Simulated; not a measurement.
# Structure of CaP

CaP, hexagonal, space group P6̄2m (No. 189), a = 7.636 Å and c = 5.724 Å. The picture shows the structure after relaxing cell and atoms with r²SCAN.

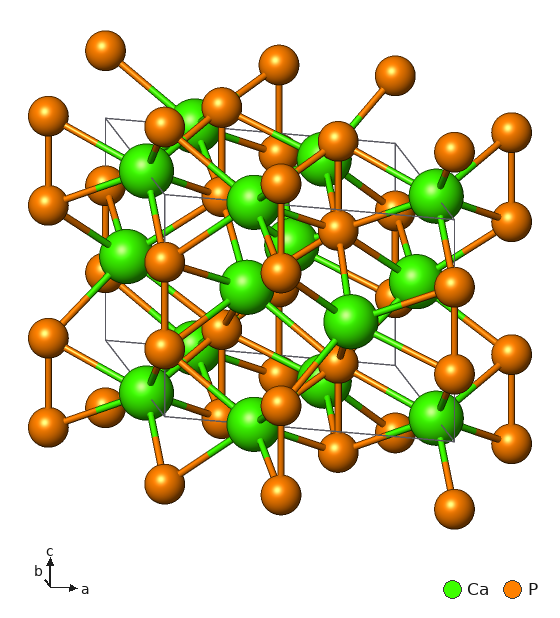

Thin lines mark the conventional cell. Atoms beyond the cell are drawn where they complete the neighbours of those inside.

Around each Ca lie six P, 2.88–3.00 Å away. Each P is bound to six Ca and one P. Taken together, the bonds run through the whole crystal in three dimensions.

With 6 formula units in a cell of 289.1 Å³ the density is 2.45 g/cm³. Whether CaP takes this structure at room conditions isn't tested here.

Run time: 2.4 min on 1 thread of Arm Neoverse V2, shared host (cell relaxation, r2SCAN, CaP, 12 atoms, k-mesh 4×4×5, cutoff 500 eV).
